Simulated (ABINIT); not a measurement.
# SrCl₂: electron bands

SrCl₂ in the cubic space group Fm3̄m; a = 6.977 Å. These bands were computed with PBE in ABINIT (a plane-wave cutoff of 762 eV). Dots are the computed points. Zero is the top of the valence band.

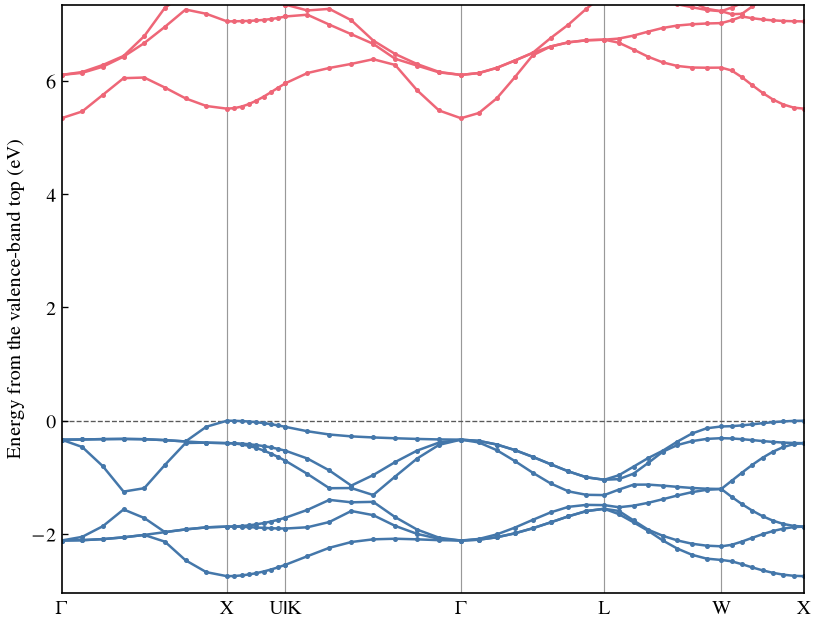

**Where on the path is the highest filled state?** At X.

**Where is the bottom of the conduction band?** At Γ.

**Is the gap on this path direct, and how large is it?** Indirect, 5.34 eV; the smallest vertical gap is 5.51 eV.

PBE as a rule gives too small a gap, so the measured one is probably larger.

Wall times in the study that this comes from, which may hold more runs than are used here (ABINIT, PBE, SrCl2, 3 atoms, cutoff 28 Ha), all on 1 thread of Arm Neoverse V2, shared host:

| run | k-mesh | wall time |
| --- | --- | --- |
| SCF | 6×6×6 | 33 s |
| bands | – | 59 s |

Each time is that of one step. Some steps read the files of earlier runs, which need not all be listed here.
